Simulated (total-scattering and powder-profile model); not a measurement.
# How far must one measure? G(r) of CaCl₂ and the range of Q

CaCl₂, cubic, space group Fm3̄m (No. 225), a = 6.710 Å (computed by DFT). G(r) was computed from the structure for neutrons, with the data cut at Q = 8 and 30 Å⁻¹.

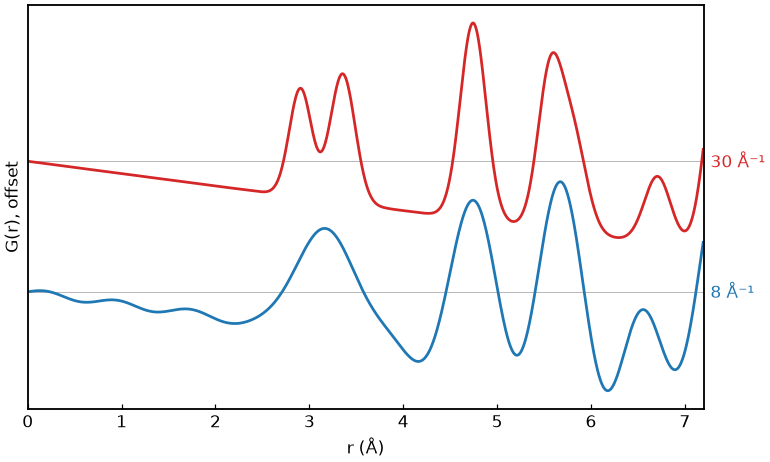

Two distances can be told apart only if they differ by about π/Q_max, which is 0.39 Å at 8 Å⁻¹ and 0.10 Å at 30 Å⁻¹. Thermal motion sets another limit: the pairs at the first distance alone give a peak about 0.28 Å wide, however far the data go. The cut also leaves ripples around every peak, with a period of about 2π/Q_max, 0.79 Å in the lowest curve. They are no distances, though they look like small peaks. The structure is taken as given: this run doesn't tell whether it is the form that the compound takes at room conditions.
